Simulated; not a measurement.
**C_Zn (+1) in a 54-atom cell of ZnS (F-43m)**

Aim: the structure, spin and electronic states of C_Zn in ZnS (F-43m) with charge +1. The model is a cell of 54 host atoms with 1 Zn taken out and 1 C put in.

Main program and level: unnamed code; plane-wave PAW DFT, r2SCAN; relaxation and single points of a defect supercell at fixed charge in a uniform background.

### Step 1. The structure

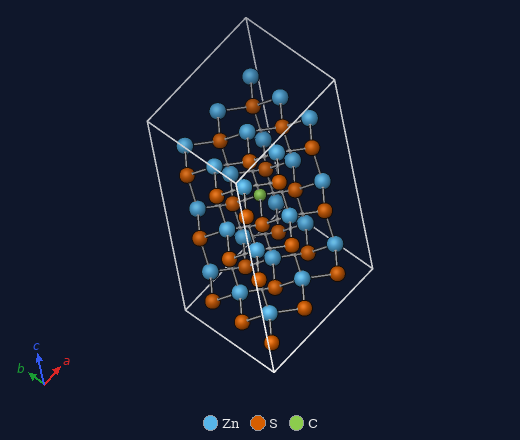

Start, viewed slightly off an axis; zinc blue, sulfur orange, carbon green.

The cell holds 54 atoms: 26 Zn, 27 S and 1 C. Cell: a = 11.435 Å, b = 11.435 Å, c = 11.435 Å, α = 60.0°, β = 60.0°, γ = 60.0°. It derives from ZnS (space group F-43m). Nearest the centre at fractional (0.667, 0.333, 0.667): C47 at 0.00 Å, S22 at 2.33 Å, S40 at 2.33 Å, S24 at 2.33 Å, S28 at 2.33 Å, Zn43 at 3.81 Å, Zn35 at 3.81 Å, Zn11 at 3.81 Å. The cell carries charge +1.

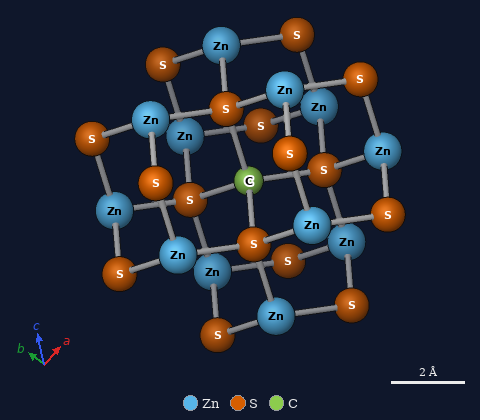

The atoms within 5 Å of the centre.

Known beforehand: the electronic dielectric constant, 6.09, and the static one, 9.21, computed on the host (DFPT, PBEsol, on the r2SCAN cell), and a cell off the functional's own equilibrium shifts the ionic part.

The cell's shortest repeat is 11.4 Å.

The total moment is held at 1 μB.

### Step 2. Relaxation, r2SCAN

Each atom starts 0.05 Å or so off its site in a random direction: a symmetric start keeps its symmetry, and would miss off-centre moves and Jahn–Teller distortions. Forces are taken at one point at (¼, ¼, ¼). The cell holds 1 electron fewer than the neutral one, with a uniform background that keeps it neutral on the whole. The electron count is odd, so at least one spin is unpaired; this run locks the moment at 1 μB.

Contents of qp1_M1.relax/input.yaml:

```yaml
crystal:
  lattice:
    - [0.0, 8.08548368, 8.08548368]
    - [8.08548368, 0.0, 8.08548368]
    - [8.08548368, 8.08548368, 0.0]
  atoms:
    - { symbol: Zn, position: [0.0, 0.0, 0.0] }
    - { symbol: S, position: [0.25, 0.25, 0.25] }
    - { symbol: Zn, position: [0.0, 0.0, 0.33333333] }
    - { symbol: S, position: [0.25, 0.25, 0.58333333] }
    - { symbol: Zn, position: [0.0, 0.0, 0.66666667] }
    - { symbol: S, position: [0.25, 0.25, 0.91666667] }
    - { symbol: Zn, position: [0.0, 0.33333333, 0.0] }
    - { symbol: S, position: [0.25, 0.58333333, 0.25] }
    - { symbol: Zn, position: [0.0, 0.33333333, 0.33333333] }
    - { symbol: S, position: [0.25, 0.58333333, 0.58333333] }
    - { symbol: Zn, position: [0.0, 0.33333333, 0.66666667] }
    - { symbol: S, position: [0.25, 0.58333333, 0.91666667] }
    - { symbol: Zn, position: [0.0, 0.66666667, 0.0] }
    - { symbol: S, position: [0.25, 0.91666667, 0.25] }
    - { symbol: Zn, position: [0.0, 0.66666667, 0.33333333] }
    - { symbol: S, position: [0.25, 0.91666667, 0.58333333] }
    - { symbol: Zn, position: [0.0, 0.66666667, 0.66666667] }
    - { symbol: S, position: [0.25, 0.91666667, 0.91666667] }
    - { symbol: Zn, position: [0.33333333, 0.0, 0.0] }
    - { symbol: S, position: [0.58333333, 0.25, 0.25] }
    - { symbol: Zn, position: [0.33333333, 0.0, 0.33333333] }
    - { symbol: S, position: [0.58333333, 0.25, 0.58333333] }
    - { symbol: Zn, position: [0.33333333, 0.0, 0.66666667] }
    - { symbol: S, position: [0.58333333, 0.25, 0.91666667] }
    - { symbol: Zn, position: [0.33333333, 0.33333333, 0.0] }
    - { symbol: S, position: [0.58333333, 0.58333333, 0.25] }
    - { symbol: Zn, position: [0.33333333, 0.33333333, 0.33333333] }
    - { symbol: S, position: [0.58333333, 0.58333333, 0.58333333] }
    - { symbol: Zn, position: [0.33333333, 0.33333333, 0.66666667] }
    - { symbol: S, position: [0.58333333, 0.58333333, 0.91666667] }
    - { symbol: Zn, position: [0.33333333, 0.66666667, 0.0] }
    - { symbol: S, position: [0.58333333, 0.91666667, 0.25] }
    - { symbol: Zn, position: [0.33333333, 0.66666667, 0.33333333] }
    - { symbol: S, position: [0.58333333, 0.91666667, 0.58333333] }
    - { symbol: Zn, position: [0.33333333, 0.66666667, 0.66666667] }
    - { symbol: S, position: [0.58333333, 0.91666667, 0.91666667] }
    - { symbol: Zn, position: [0.66666667, 0.0, 0.0] }
    - { symbol: S, position: [0.91666667, 0.25, 0.25] }
    - { symbol: Zn, position: [0.66666667, 0.0, 0.33333333] }
    - { symbol: S, position: [0.91666667, 0.25, 0.58333333] }
    - { symbol: Zn, position: [0.66666667, 0.0, 0.66666667] }
    - { symbol: S, position: [0.91666667, 0.25, 0.91666667] }
    - { symbol: Zn, position: [0.66666667, 0.33333333, 0.0] }
    - { symbol: S, position: [0.91666667, 0.58333333, 0.25] }
    - { symbol: Zn, position: [0.66666667, 0.33333333, 0.33333333] }
    - { symbol: S, position: [0.91666667, 0.58333333, 0.58333333] }
    - { symbol: C, position: [0.66666667, 0.33333333, 0.66666667] }
    - { symbol: S, position: [0.91666667, 0.58333333, 0.91666667] }
    - { symbol: Zn, position: [0.66666667, 0.66666667, 0.0] }
    - { symbol: S, position: [0.91666667, 0.91666667, 0.25] }
    - { symbol: Zn, position: [0.66666667, 0.66666667, 0.33333333] }
    - { symbol: S, position: [0.91666667, 0.91666667, 0.58333333] }
    - { symbol: Zn, position: [0.66666667, 0.66666667, 0.66666667] }
    - { symbol: S, position: [0.91666667, 0.91666667, 0.91666667] }
  host:
    repeats: [3, 3, 3]
    atoms:
      - { symbol: Zn, position: [0.0, 0.0, 0.0] }
      - { symbol: S, position: [0.75, 0.75, 0.75] }
total_charge: 1
basis:
  ecutwfc: 500
  xc_grid: 2
hamiltonian:
  xc: r2scan
  pseudopotentials: { kind: paw, paw: { folder: soft_1 } }
kpoints:
  mp_grid: { grid: [1, 1, 1], shift: [0.25, 0.25, 0.25] }
magnetization:
  spin_polarized: true
  initial_magnetization: 1
  spin_locking: { lock_magnetization: hard }
scf:
  occupations: { method: fixed }
  max_iter: 80
output:
  forces: true
  charged_corrections:
    epsilon: 6.09
    static_epsilon: 9.21
    defect_position: [0.666667, 0.333333, 0.666667]
relax:
  f_tol: 0.02
  max_steps: 80
  random_displacement: { amplitude: 0.05, seed: 7319 }
checkpoint:
  write: "../qp1_M1.relax.run"
  compress: false
  write_wavefunctions: true
  write_every: 100000
```

Run with:

```sh
$ dft run input.yaml --threads 4 --pin off --max-ram 15073MiB --backend cpu --events-out ev --progress --plain --runs-dir out
```

Numbers of over 12 decimals in the logs are rounded to 6 here.

Output:

```text
[... repeated set-up lines and file paths are left out, and long positions are rounded to six places ...]
Warning: This run holds its total moment fixed (magnetization.spin_locking.lock_magnetization: hard) and mixes its density by anderson or broyden (scf.mixing.algorithm, typed or taken by auto). [...]
Engine: dft, aarch64-unknown-linux-gnu
Pseudopotentials: kind: paw
Pseudopotential: Zn, paw, valence charge 12, recommended cutoff 500 eV (meta_gga), soft_1/Zn.paw
Pseudopotential: S, paw, valence charge 6, recommended cutoff 500 eV (meta_gga), soft_1/S.paw
Pseudopotential: C, paw, valence charge 4, recommended cutoff 500 eV (meta_gga), soft_1/C.paw
Functional definition: r2SCAN
  parameter k0 = 0.174
  parameter k1 = 0.065
  parameter a1 = 4.9479
  exchange = r2scan_x(k0 = k0, k1 = k1, a1 = a1)
  correlation = r2scan_c
Crystal: 54 atoms, lattice volume = 1057.178 Å³
Basis set: ecut = 500 eV, 26813 PW (Γ), exchange–correlation on 180×180×180 points (8 copies of the dense FFT grid, shifted against one another)
Bands: 293, of which v1, the nominal top of the filled ones, is band 239 counted from 1 (238 counted from 0)
Symmetry: 1 space group operations
k-points: 1
Non-local potential: Zn, projectors of the file, l = 0: 2, l = 1: 2, l = 2: 3, l = 3: 1
Non-local potential: S, projectors of the file, l = 0: 2, l = 1: 2, l = 2: 1
Non-local potential: C, projectors of the file, l = 0: 2, l = 1: 2, l = 2: 1
PAW form: soft (Blöchl's): semilocal exchange-correlation on the pseudo side does not see the compensation charge
PAW frozen core: Zn, regenerated for the run's functional (the file was generated under x = pbe(κ = 0.804, μ = 0.219515), c = pbe(β = 0.066725))
PAW frozen core: S, regenerated for the run's functional (the file was generated under x = pbe(κ = 0.804, μ = 0.219515), c = pbe(β = 0.066725))
PAW frozen core: C, regenerated for the run's functional (the file was generated under x = pbe(κ = 0.804, μ = 0.219515), c = pbe(β = 0.066725))
PAW one-centre angular grid: Zn, 590 points (default); XC on 160 Gauss nodes
PAW one-centre angular grid: S, 302 points (default); XC on 160 Gauss nodes
PAW one-centre angular grid: C, 302 points (default); XC on 219 of its mesh's 2255 points in the sphere
Initial density: superposition of atomic densities (chi_scale 0.1, normalization cell, long waves kept (reshape's long-wave potential 0.26 eV rms))
Starting moments: Σ|m| = 1 μB on 54 of 54 sites
Initial wavefunctions: pseudopotential atomic-orbital guess
Functional: x = r2scan, c = r2scan; τ floored in thin density (d = 2e-4 eV/Å³)
SCF iter   1: F=—  HF=-111230.720258 eV  |F-HF|=—  |Δ(HF+E_count)|=         —  Δρ=3.38e-2 (↑3.08e-2 ↓3.38e-2)  dr2=3.56e1  dr2_τ=1.46e-1  dr2_m=6.63e-2  M=1.000 μB ∫|m|=1.043 μB  β_m=1.20  ethr=3.10e-3  ⟨swp⟩=5.0  Hψ=2138  notcnv=0  defer=100
preconditioner: auto → Resta (q_TF=auto, 2.389 Å⁻¹)  ε∞=5.3  [insulator: Δε(μ)=1.397 eV  Ē_g=11.987 eV  n_scr=258 (ndim 8)  ℏωp=24.9 eV  f_vac=0.000  ε∞_Penn≈5.3]
spin=Collinear: Resta preconditioning applied to the charge; magnetization (m = ρ↑ − ρ↓) channel mixes plain (no charge-response kernel on spin).
SCF iter   2: F=—  HF=-111225.760020 eV  |F-HF|=—  |Δ(HF+E_count)|=    4.96e0  Δρ=1.76e-2 (↑1.76e-2 ↓1.73e-2)  dr2=1.18e1  dr2_τ=2.04e-2  dr2_m=1.67e-3  M=1.000 μB ∫|m|=1.123 μB  β_m=1.20  ethr=3.10e-3  ⟨swp⟩=3.0  Hψ=1057  notcnv=0  defer=103  κ⁻¹=1.0e0(r=1)
SCF iter   3: F=—  HF=-111224.513028 eV  |F-HF|=—  |Δ(HF+E_count)|=    1.25e0  Δρ=6.80e-3 (↑6.59e-3 ↓6.80e-3)  dr2=2.04e0  dr2_τ=4.38e-3  dr2_m=1.66e-3  M=1.000 μB ∫|m|=1.177 μB  β_m=1.20  ethr=2.48e-3  ⟨swp⟩=4.0  Hψ=1075  notcnv=0  defer=102  κ⁻¹=2.2e-2(r=2)
SCF iter   4: F=—  HF=-111224.325329 eV  |F-HF|=—  |Δ(HF+E_count)|=   1.88e-1  Δρ=3.14e-3 (↑3.14e-3 ↓3.06e-3)  dr2=4.45e-1  dr2_τ=4.65e-3  dr2_m=1.66e-3  M=1.000 μB ∫|m|=1.185 μB  β_m=1.20  ethr=4.28e-4  ⟨swp⟩=3.0  Hψ=1109  notcnv=0  defer=104  κ⁻¹=1.4e-2(r=3)
SCF iter   5: F=—  HF=-111224.395647 eV  |F-HF|=—  |Δ(HF+E_count)|=   7.03e-2  Δρ=1.97e-3 (↑1.97e-3 ↓1.97e-3)  dr2=1.39e-1  dr2_τ=4.41e-4  dr2_m=3.40e-4  M=1.000 μB ∫|m|=1.190 μB  β_m=1.20  ethr=9.32e-5  ⟨swp⟩=3.5  Hψ=969  notcnv=0  defer=104  κ⁻¹=1.8e-3(r=4)
SCF iter   6: F=—  HF=-111224.409860 eV  |F-HF|=—  |Δ(HF+E_count)|=   1.42e-2  Δρ=9.34e-4 (↑7.73e-4 ↓9.34e-4)  dr2=4.30e-2  dr2_τ=1.90e-4  dr2_m=8.44e-4  M=1.000 μB ∫|m|=1.186 μB  β_m=1.20  ethr=2.91e-5  ⟨swp⟩=3.0  Hψ=1048  notcnv=0  defer=105  κ⁻¹=1.0e-3(r=5)
SCF iter   7: F=—  HF=-111224.410898 eV  |F-HF|=—  |Δ(HF+E_count)|=   1.04e-3  Δρ=5.25e-4 (↑4.84e-4 ↓5.25e-4)  dr2=1.07e-2  dr2_τ=5.28e-5  dr2_m=9.50e-5  M=1.000 μB ∫|m|=1.188 μB  β_m=1.20  ethr=9.01e-6  ⟨swp⟩=2.5  Hψ=915  notcnv=0  defer=105  κ⁻¹=2.7e-4(r=6)
SCF iter   8: F=—  HF=-111224.410600 eV  |F-HF|=—  |Δ(HF+E_count)|=   2.97e-4  Δρ=2.59e-4 (↑2.48e-4 ↓2.59e-4)  dr2=2.35e-3  dr2_τ=1.60e-5  dr2_m=2.12e-5  M=1.000 μB ∫|m|=1.186 μB  β_m=1.20  ethr=2.25e-6  ⟨swp⟩=2.5  Hψ=969  notcnv=0  defer=105  κ⁻¹=4.2e-5(r=7)
SCF iter   9: F=—  HF=-111224.412131 eV  |F-HF|=—  |Δ(HF+E_count)|=   1.53e-3  Δρ=1.30e-4 (↑1.21e-4 ↓1.30e-4)  dr2=5.03e-4  dr2_τ=2.32e-6  dr2_m=8.83e-6  M=1.000 μB ∫|m|=1.187 μB  β_m=1.20  ethr=4.93e-7  ⟨swp⟩=2.0  Hψ=990  notcnv=0  defer=105  κ⁻¹=1.1e-5(r=8)
SCF iter  10: F=—  HF=-111224.412765 eV  |F-HF|=—  |Δ(HF+E_count)|=   6.34e-4  Δρ=9.34e-5 (↑8.66e-5 ↓9.34e-5)  dr2=2.45e-4  dr2_τ=6.90e-7  dr2_m=1.93e-6  M=1.000 μB ∫|m|=1.187 μB  β_m=1.20  ethr=1.06e-7  ⟨swp⟩=2.0  Hψ=960  notcnv=0  defer=105  κ⁻¹=4.4e-6(r=8)
SCF iter  11: F=—  HF=-111224.412743 eV  |F-HF|=—  |Δ(HF+E_count)|=   2.16e-5  Δρ=5.20e-5 (↑5.09e-5 ↓5.20e-5)  dr2=8.27e-5  dr2_τ=2.92e-7  dr2_m=1.40e-6  M=1.000 μB ∫|m|=1.186 μB  β_m=1.20  ethr=5.14e-8  ⟨swp⟩=2.0  Hψ=996  notcnv=0  defer=105  κ⁻¹=1.8e-5(r=8)
SCF iter  12: F=—  HF=-111224.412710 eV  |F-HF|=—  |Δ(HF+E_count)|=   3.38e-5  Δρ=3.00e-5 (↑2.37e-5 ↓3.00e-5)  dr2=1.24e-5  dr2_τ=1.27e-7  dr2_m=1.81e-6  M=1.000 μB ∫|m|=1.186 μB  β_m=1.20  ethr=1.73e-8  ⟨swp⟩=2.0  Hψ=957  notcnv=0  defer=105  κ⁻¹=1.1e-5(r=8)
SCF iter  13: F=—  HF=-111224.412729 eV  |F-HF|=—  |Δ(HF+E_count)|=   1.95e-5  Δρ=1.36e-5 (↑1.22e-5 ↓1.36e-5)  dr2=3.74e-6  dr2_τ=2.25e-8  dr2_m=1.85e-7  M=1.000 μB ∫|m|=1.186 μB  β_m=1.20  ethr=2.10e-9  ⟨swp⟩=5.0  Hψ=2027  notcnv=0  κ⁻¹=1.3e-5(r=8)
SCF iter  14: F=-111224.412738 eV  HF=-111224.412735 eV  |F-HF|=2.94e-6  |Δ(HF+E_count)|=   5.49e-6  Δρ=8.48e-6 (↑7.97e-6 ↓8.48e-6)  dr2=1.41e-6  dr2_τ=9.62e-9  dr2_m=1.07e-8  M=1.000 μB ∫|m|=1.186 μB  ethr=7.84e-10  ⟨swp⟩=4.0  Hψ=1550  notcnv=0
SCF 1 converged in 14 iterations: F = -111224.412738 eV  dr2 = 1.41e-6
[...]
SCF iter   4: F=—  HF=-111226.897471 eV  |F-HF|=—  |Δ(HF+E_count)|=   2.51e-5  Δρ=1.90e-5 (↑1.90e-5 ↓1.81e-5)  dr2=1.19e-5  dr2_τ=5.11e-8  dr2_m=4.32e-7  M=1.000 μB ∫|m|=1.245 μB  β_m=1.20  ethr=3.43e-8  ⟨swp⟩=2.0  Hψ=958  notcnv=0  defer=100  κ⁻¹=1.9e-3(r=3)
SCF iter   5: F=—  HF=-111226.898105 eV  |F-HF|=—  |Δ(HF+E_count)|=   6.34e-4  Δρ=9.68e-6 (↑9.68e-6 ↓9.05e-6)  dr2=5.05e-6  dr2_τ=9.12e-9  dr2_m=3.01e-8  M=1.000 μB ∫|m|=1.245 μB  β_m=1.20  ethr=2.49e-9  ⟨swp⟩=2.5  Hψ=964  notcnv=0  defer=100  κ⁻¹=7.9e-4(r=4)
SCF iter   6: F=—  HF=-111226.898106 eV  |F-HF|=—  |Δ(HF+E_count)|=   5.23e-7  Δρ=5.05e-6 (↑4.55e-6 ↓5.05e-6)  dr2=1.11e-6  dr2_τ=3.99e-9  dr2_m=7.26e-8  M=1.000 μB ∫|m|=1.244 μB  β_m=1.20  ethr=1.06e-9  ⟨swp⟩=2.0  Hψ=963  notcnv=0  defer=100  κ⁻¹=3.5e-4(r=5)
SCF iter   7: F=—  HF=-111226.898106 eV  |F-HF|=—  |Δ(HF+E_count)|=   3.07e-7  Δρ=2.17e-6 (↑2.17e-6 ↓1.99e-6)  dr2=2.35e-7  dr2_τ=9.32e-10  dr2_m=5.81e-9  M=1.000 μB ∫|m|=1.244 μB  β_m=1.20  ethr=2.33e-10  ⟨swp⟩=3.0  Hψ=1098  notcnv=0  defer=100  κ⁻¹=9.7e-5(r=6)
SCF iter   8: F=—  HF=-111226.898106 eV  |F-HF|=—  |Δ(HF+E_count)|=   4.74e-8  Δρ=1.29e-6 (↑1.14e-6 ↓1.29e-6)  dr2=6.36e-8  dr2_τ=3.65e-10  dr2_m=1.49e-9  M=1.000 μB ∫|m|=1.245 μB  β_m=1.20  ethr=2.10e-11  ⟨swp⟩=4.5  Hψ=2026  notcnv=0  κ⁻¹=2.1e-5(r=7)
SCF iter   9: F=-111226.898106 eV  HF=-111226.898106 eV  |F-HF|=8.80e-9  |Δ(HF+E_count)|=   3.10e-8  Δρ=7.18e-7 (↑6.49e-7 ↓7.18e-7)  dr2=1.80e-8  dr2_τ=6.72e-11  dr2_m=3.69e-10  M=1.000 μB ∫|m|=1.245 μB  ethr=1.33e-11  ⟨swp⟩=4.0  Hψ=1892  notcnv=0
SCF 17 converged in 9 iterations: F = -111226.898106 eV  dr2 = 1.80e-8
relax step  17: F+E_penalty+E_count = -111226.89810597 eV  Δ(F+E_penalty+E_count) = -4.757e-4 eV  max|allowed force component| = 8.195e-3 eV/Å  Δτ_max = 0.0105 Å  (9 SCF iters, accepted)
NSCF: frozen V_eff on 1 k-points
the band table was solved once a step of the walk had ended and its energy, with any forces and stress, was formed, with the checks that follow a solve (2610 applications of the Hamiltonian). They found nothing against the state; [...]
iter 1 solved again at ethr=3.77e-12 eV; its pass at ethr=3.10e-3 eV (dr2=1.80e-8 eV) is discarded
SCF iter   1: F=—  HF=-111226.898106 eV  |F-HF|=—  |Δ(HF+E_count)|=         —  Δρ=7.17e-7 (↑6.49e-7 ↓7.17e-7)  dr2=1.80e-8  dr2_τ=6.71e-11  dr2_m=3.69e-10  M=1.000 μB ∫|m|=1.245 μB  β_m=1.20  ethr=3.77e-12  ⟨swp⟩=2.0  Hψ=2101  notcnv=0
SCF iter   2: F=-111226.898106 eV  HF=-111226.898106 eV  |F-HF|=4.76e-9  |Δ(HF+E_count)|=   6.02e-9  Δρ=5.15e-7 (↑5.01e-7 ↓5.15e-7)  dr2=1.16e-8  dr2_τ=3.44e-11  dr2_m=5.13e-11  M=1.000 μB ∫|m|=1.245 μB  ethr=3.77e-12  ⟨swp⟩=3.0  Hψ=1471  notcnv=0
SCF 18 converged in 2 iterations: F = -111226.898106 eV  dr2 = 1.16e-8
NSCF: frozen V_eff on 1 k-points
the band table was solved once a step of the walk had ended and its energy, with any forces and stress, was formed, with the checks that follow a solve (1814 applications of the Hamiltonian). They found nothing against the state; [...]
SCF converged after 2 iterations
Stability not checked: this state was not tested for a lower state beside it, because the mixer in use, unlike msr1, does not test its closes by its own steps (another_mixer; see scf.mixing.algorithm and scf.lower_state_search)
Magnetization: 1.0000 μB (239.0000 up, 238.0000 down)
Absolute magnetization: 1.2502 μB (∫|ρ↑−ρ↓|, with the PAW one-centre terms)
Spin contamination: 0.0102 ħ² per cell (⟨S²⟩ above its minimum at these occupations)
Per-site moments (μB) at R_I (Å): [(-3.0504411621200955e-5, 0.959097), (0.00432627, 0.951421), (-2.484786953906353e-6, 0.956458), [... 51 left out ...]
Free energy (F): -111226.898106 eV
Harris-Foulkes:  -111226.898106 eV  (|F-HF|=4.76e-9)
Internal energy: -111226.898106 eV  (E = F + TS)
E sigma→0 (E₀):  -111226.898106 eV
Fermi energy:    6.249334 (↑ 6.249334, ↓ 5.489077) eV
--- Per-component energies (eV) ---
  E_band       = -102.057186
  E_kinetic    = 6727.554739
  E_local      = -59753.784748  (includes V_loc(G=0)·N_el)
  E_nonlocal   = 22434.888244
  E_hartree    = 22857.802333
  E_xc         = -4119.673363
  E_vxc        = -3786.193682  (∫ρ·V_xc dr)
  E_paw        = -66585.236840  (= ΣΔE_a)
  E_vpaw       = -11624.078682  (= ΣTr[D̂ρ^β])
  E_aug_tail   = 0.001860  (compensation charges beyond the density's cutoff)
  E_vtau       = 183.949825  (kinetic-family band-sum trace: ∫τ·v_τ [+ j·A + Jᵃ·Aᵃ] dr)
  E_ewald      = -32780.713817
  E_core_change = -7.736514  (= ΣΔE_core)
  E_smearing   = -0.000000  (= −TS)
  E_closure    = 0.000000  (closes the sum)
  E_deformation_potential = 11.809009  (in the stress; not in F)
  Σ components = -111226.898106   (vs F -111226.898106, Δ=0.00e0)
--- Forces (eV/Å), atoms counted from 1 ---
  atom   1  Zn     0.00009722    -0.00048757    -0.00049923
  atom   2  S      0.00130304     0.00172073    -0.00139640
  [... 8 atoms left out ...]
  atom  11  Zn    -0.00105233     0.00183026     0.00126505
  [... 10 atoms left out ...]
  atom  22  S      0.00788780    -0.00820556    -0.00635494
  [... 1 atom left out ...]
  atom  24  S      0.00216684     0.00293802     0.00112895
  atom  25  Zn     0.00002012     0.00002217     0.00064881
  [... 2 atoms left out ...]
  atom  28  S      0.00242233     0.00303173     0.00601713
  [... 6 atoms left out ...]
  atom  35  Zn    -0.00012856     0.00114725    -0.00108576
  [... 4 atoms left out ...]
  atom  40  S     -0.00073563     0.00246217     0.00256409
  [... 2 atoms left out ...]
  atom  43  Zn     0.00066688    -0.00062709    -0.00076920
  [... 3 atoms left out ...]
  atom  47  C     -0.00219467    -0.00055516    -0.00247253
  [... 5 atoms left out ...]
  atom  53  Zn    -0.00104675    -0.00077398    -0.00128151
  [... 1 atom left out ...]
  max |Σ_I F_I| component: 1.90e-3 eV/Å
--- Charged-cell corrections in eV (Makov–Payne, q = +1.000 e, ε = 9.210) ---
  F (periodic)     = -111226.898106  (uncorrected; the corrections below are reported, never added to it)
  E_corr1          = +0.221642  (monopole, q²α_M/2εL)
  F Makov-Payne    = -111226.676464  (F + E_corr1; no measured alignment; for a localised charge, not one spread in a band: unchecked)
  no potential alignment in this run, which stands beside a crystal: run the host's input off dft write-host-input, and read the two finished runs by dft place-levels (neither reads a slab, a wire or a sheet, whose cell leaves a vacuum)
--- Band table (eV) ---
  k-point 0 ↑: bands = ["-11.1044", "-8.1283", "-8.1222", "-8.0011", [... 285 left out ...] "12.6561", "12.6739", "12.7010", "12.7993"]
  k-point 0 ↓: bands = ["-10.7053", "-8.1072", "-8.0938", "-7.9740", [... 285 left out ...] "12.6655", "12.6865", "12.7111", "12.8192"]
--- Relaxed structure (17 steps of the walk, 14 accepted, 0 SCFs on fresh bases) ---
  F+E_penalty+E_count = -111226.89810597 eV   max|allowed force component| = 8.195e-3 eV/Å
  atoms:
    - { symbol: Zn, position: [-0.001404, 0.000922, 4.810408146901414e-5] }
    - { symbol: S, position: [0.262136, 0.247244, 0.244005] }
    [... 8 atoms left out ...]
    - { symbol: Zn, position: [0.010454, 0.325985, 0.659517] }
    [... 10 atoms left out ...]
    - { symbol: S, position: [0.583602, 0.272291, 0.605886] }
    [... 1 atom left out ...]
    - { symbol: S, position: [0.579371, 0.272650, 0.876728] }
    - { symbol: Zn, position: [0.324800, 0.338743, -0.002180] }
    [... 2 atoms left out ...]
    - { symbol: S, position: [0.579337, 0.543131, 0.606251] }
    [... 6 atoms left out ...]
    - { symbol: Zn, position: [0.324809, 0.664264, 0.672311] }
    [... 4 atoms left out ...]
    - { symbol: S, position: [0.927472, 0.246611, 0.580185] }
    [... 2 atoms left out ...]
    - { symbol: Zn, position: [0.672053, 0.339537, -0.009176] }
    [... 3 atoms left out ...]
    - { symbol: C, position: [0.597131, 0.357766, 0.691355] }
    [... 5 atoms left out ...]
    - { symbol: Zn, position: [0.672054, 0.657428, 0.673141] }
    [... 1 atom left out ...]
```

Wall time 15 min (4 threads of Arm Neoverse V2, shared host); peak memory 4.9 GiB.

[end of part 1 of 2]

[Logs are printed without paths, hosts, clocks, repeated set-up lines and the standing remarks that a program may print on its own settings, such as how far it seeks lower states.]

[Hosts, paths, dates, database ids (printed as entryN), source tags and the programs' standing remarks are cut or masked in the printed files.]

[A defect's name tells the site on which it was built; relaxed atoms can leave that site.]

[For some hosts the program warned that the k-mesh of the response run may be too coarse for force constants and the static dielectric constant; such warnings are not shown here.]
